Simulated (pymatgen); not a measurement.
# Ba₃SiS₅ with part of its S replaced by Te

Ba₃SiS₅ in the orthorhombic space group Pnma, with a = 12.121 Å, b = 9.527 Å and c = 8.553 Å. Kinematic patterns for Co Kα₁ radiation (1.7890 Å), with 20 %, 40 % and 50 % of the S atoms replaced at random by Te. Each pattern is scaled to its strongest line.

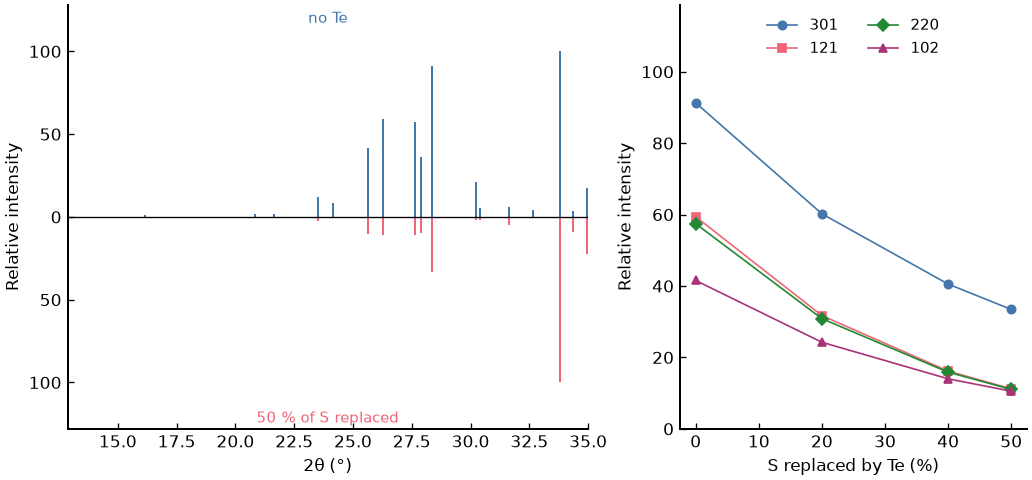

(301) at 28.34° changes most, from 91 % of the strongest line to 33 %. Te has 52 electrons, S 16, so the site scatters X-rays more strongly, and lines in which it adds to or cancels the other atoms grow or fade. The cell was kept fixed, so the lines stay where they are; in a real solid solution the lattice constants would change too and shift them.

Values given without a source come from calculations.

Measured cost of the runs behind these results (pymatgen, X-ray powder pattern, Ba3SiS5): 3 runs, 1.2 to 1.3 s each, on 1 thread of Arm Neoverse V2, shared host.
